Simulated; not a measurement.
# Sc on the Ga site in GaP: how the atoms around it move

Sc on the Ga site in GaP, a crystal with space group F4̄3m: neutral, in a supercell of 54 atoms. The atoms were relaxed with r²SCAN.

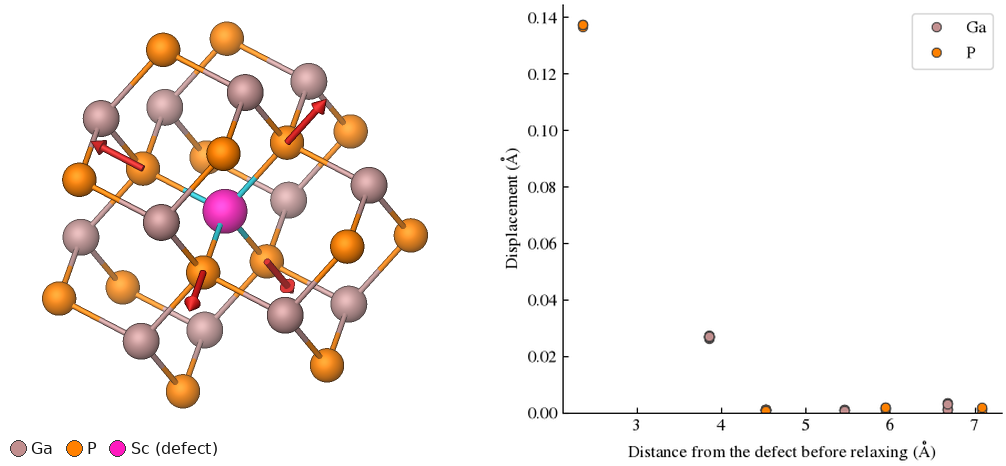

Left: the surroundings of the defect before relaxing, with arrows 11 times as long as the displacements. Right: how far each other atom moves.

The nearest neighbours of the Sc atom are four P. Their distance from it grows from 2.36 to 2.50 Å on average. The largest displacement of another atom is 0.14 Å; beyond 5.8 Å, half the shortest distance between a defect and its periodic image, no atom moves by more than 0.01 Å.

The run (relaxation of atoms, r2SCAN, ScGa26P27, 54 atoms, k-mesh 2×2×2, cutoff 500 eV) took 7.5 min on 4 threads of Arm Neoverse V1, shared host.
